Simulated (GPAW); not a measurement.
MgTe (F-43m): how ε∞ follows the gap

The empty bands of MgTe (F-43m) are shifted up rigidly by Δ, and ε∞ is computed for each shift.

The structure is cubic, space group F-43m (No. 216). The conventional cell has a = 6.464 Å, b = 6.464 Å, c = 6.464 Å, α = 90.00°, β = 90.00°, γ = 90.00°. Around Te on site d lie 4 Mg at 2.80 Å. Mg on site a has 4 Te at 2.80 Å as nearest neighbours.

Method: GPAW 26.7.0, PBE, RPA, k-mesh 9×9×9, local fields up to 50 eV, Lorentzian half width 0.15 eV.

Launch of the response step: `OMP_NUM_THREADS=1 python df.py`. The series took 2.3 min in all, its band step included, on 1 thread of Arm Neoverse V2 (shared host).

```tsv
Δ (eV)	ε∞
0.00	4.944
0.40	4.679
0.80	4.452
1.20	?
1.60	4.079
2.00	3.924
```

With one effective transition at E₀ and fixed dipole strength, ε∞ − 1 = A/(E₀ + Δ), so 1/(ε∞ − 1) is linear in Δ.

Working, on the rows shown:

| x = Δ (eV) | y = 1/(ε∞ − 1) |
| --- | --- |
| 0 | 0.25355 |
| 0.4 | 0.271813 |
| 0.8 | 0.289687 |
| 1.6 | 0.324781 |
| 2 | 0.341997 |

Means: x̄ = 0.96, ȳ = 0.29637. Σ(x − x̄)(y − ȳ) = 0.1216, Σ(x − x̄)² = 2.752. Slope = 0.1216 / 2.752 = 0.04417; intercept = ȳ − slope · x̄ = 0.25396. Turned back into ε∞, the line misses the rows shown by at most 0.0064.

What does the fit predict for the withheld row, and how well does it do?

At x = 1.2 the line gives y = 0.30697, that is 4.258. The run gave 4.254, so the interpolation is off by 0.0037, 0.4 % of the range in the table.

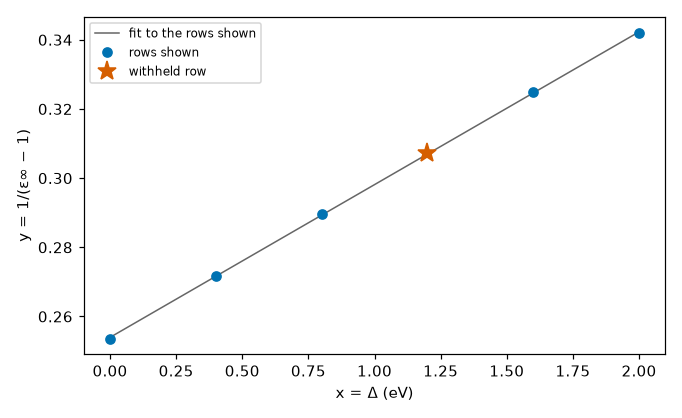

Refitted with all rows, the slope is 0.0442 and the intercept 0.25399. These give E₀ = intercept/slope = 5.7 eV, far above the least direct gap of 2.43 eV: most of the screening comes from transitions well over the edge. Over the first step ε∞ falls by 13 % per eV. Excitons are left out; PBE gaps are as a rule too small. The values come from a sum over the points of one k-mesh and carry its error, which grows as the direct gap shrinks. Spin-orbit coupling is left out.

[Logs are printed without paths, hosts, clocks, repeated set-up lines and the standing remarks that a program may print on its own settings, such as how far it seeks lower states.]
